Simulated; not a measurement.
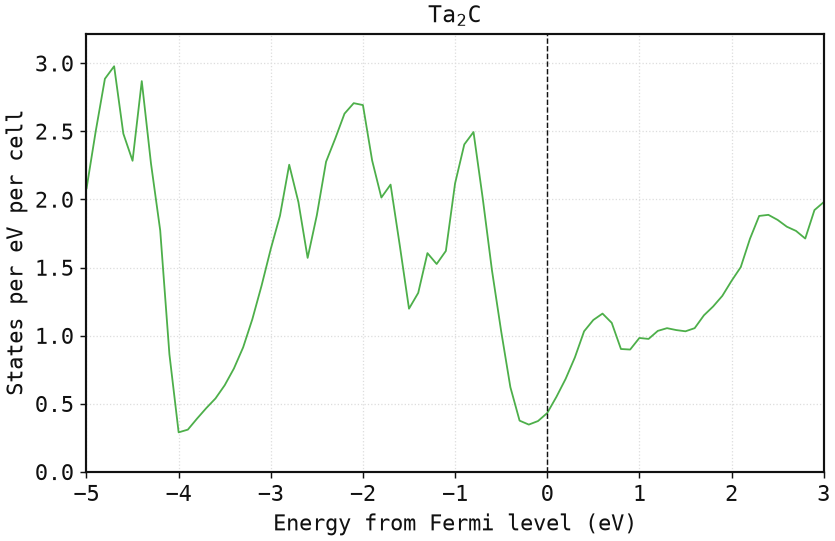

Density of states. Energies are counted from the Fermi level.

System: CdI2-type Ta$_{2}$C, space group P-3m1 (No. 164), 3 atoms in the cell, volume scaled by a factor 0.92.

Space group P-3m1 (No. 164). a = 3.021 Å, b = 3.021 Å, c = 4.811 Å, α = 90.00°, β = 90.00°, γ = 120.00°
```
atom  site  symmetry       x       y       z
  Ta    2d       3m.  0.6667  0.3333  0.7480
   C    1a      -3m.  0.0000  0.0000  0.0000
```

r2SCAN+rVV10, built-in PAW, no spin polarisation, no spin-orbit coupling, 10×10×6 k mesh in the self-consistent step, 500 eV cutoff, Fermi-Dirac smearing of 0.05 eV.

> Metal or insulator, and how many states lie at the Fermi level?

It is a metal. The density of states at the Fermi level is about 0.48 per eV and cell (mean within 0.25 eV), or 0.16 per atom.

The density of states comes from the program's own step for it, whose mesh and broadening can differ from those of the self-consistent step. Spin-orbit coupling is left out, which matters for Ta. The PAW data sets were made with another functional. The cell is at 28 GPa in this functional.

Cost: the run behind this (3 atoms in its input) took 4.5 s of wall time on 2 threads of Intel Xeon 6975P-C (Granite Rapids), with a peak memory of 0.55 GiB. Launch command: `dft run input.yaml --threads 2 --pin off --max-ram 5120MiB --backend cpu --events-out ev --progress --plain --runs-dir out`. The host was shared with other jobs. The program was a development build.
